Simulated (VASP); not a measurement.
# Neighbours in Sn₂Pt, shell by shell

Sn₂Pt in the cubic space group Fm3̄m, with a = 6.458 Å. Cell and atoms were relaxed with PBEsol in VASP.

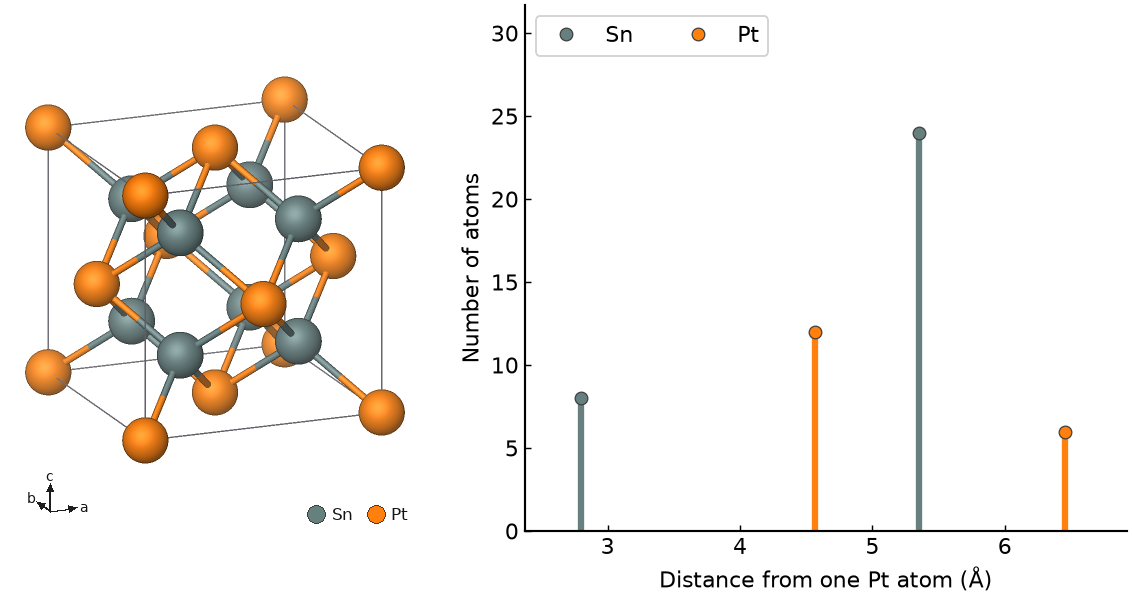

Counting outward from one Pt, the atoms come in shells: 8 Sn at 2.80 Å, 12 Pt at 4.57 Å, 24 Sn at 5.35 Å and 6 Pt at 6.46 Å. These are the distances at which a pair distribution function of the crystal peaks. The nearest other Pt atoms lie 4.57 Å away, 1.63 times as far as the first shell.

```
distance (Å)  element  atoms
       2.796       Sn      8
       4.567       Pt     12
       5.355       Sn     24
       6.458       Pt      6
```

Run time: 46 s on 4 MPI ranks of Intel Xeon Platinum 8488C (Sapphire Rapids), shared host (VASP, cell relaxation, PBEsol, Sn2Pt, 3 atoms, k-mesh 10×10×10, cutoff 450 eV).
